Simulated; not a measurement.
# VTeO₄: which moments are parallel?

VTeO₄ (space group P2₁/c, No. 14). Collinear spins, PBEsol+U. Arrows show the moments; their direction in space is only a way to draw them. Other atoms are drawn small. Thin lines mark a cell that repeats in the calculation.

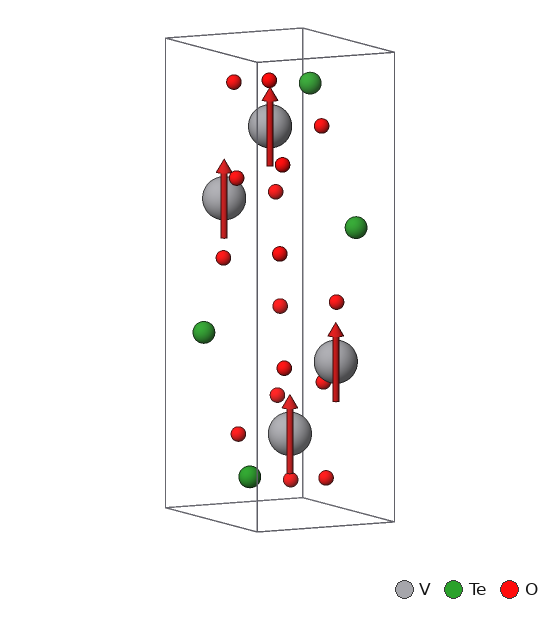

The V atoms carry 0.70 μB each, as the program attributes them to the atoms. All V moments point the same way: the order is ferromagnetic. Whether this order is the lowest in energy takes runs of other orders to tell.

Cost of the run (SCF and magnetic anisotropy, from a saved state, PBEsol+U, spin-polarised, VTeO4, 24 atoms, k-mesh 6×2×4, cutoff 420 eV): 24 s of wall time on 1 × NVIDIA GB200 (shared by up to 2 runs) with 32 threads of Arm Neoverse V2, shared host. The earlier runs whose files it reads are not counted.
